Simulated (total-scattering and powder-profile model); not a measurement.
# The size of a RbZn₄As₃ particle from small-angle scattering

A sphere 1.6 nm across, with 91 atoms, was cut from crystalline RbZn₄As₃, and its scattering of X-rays was summed over all pairs of atoms. It lies in vacuum.

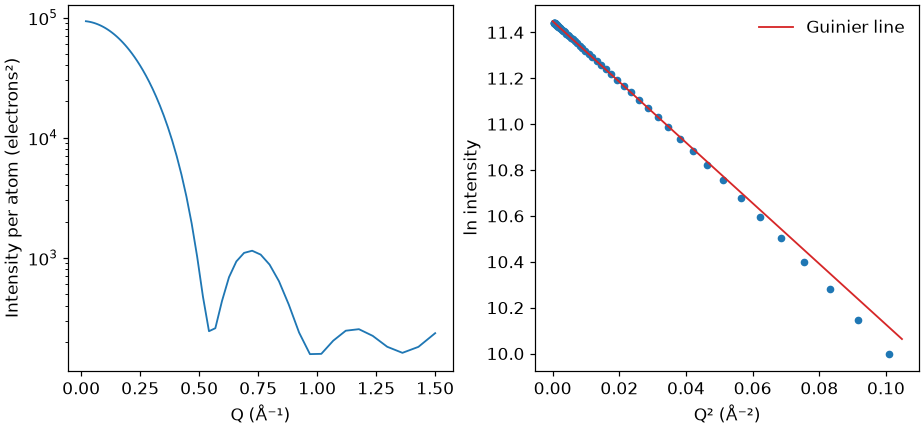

At small Q the intensity follows exp(−Q²R_g²/3). The slope of ln I against Q² is −13.2 Å², so R_g = √(3 × 13.2) = 6.3 Å; the atoms' positions give 6.2 Å. For a smooth sphere R_g = √(3/5) R, 6.2 Å for the radius of 8 Å. The first minimum, at 0.55 Å⁻¹, tells the size too: a sphere has it where QR = 4.49, so R = 8.1 Å.

Unless a measurement is named, the values are calculated.

Measured cost of a run of the study that this comes from (pymatgen, X-ray powder pattern, RbZn4As3): 1.2 s on 1 thread of Arm Neoverse V2, shared host.
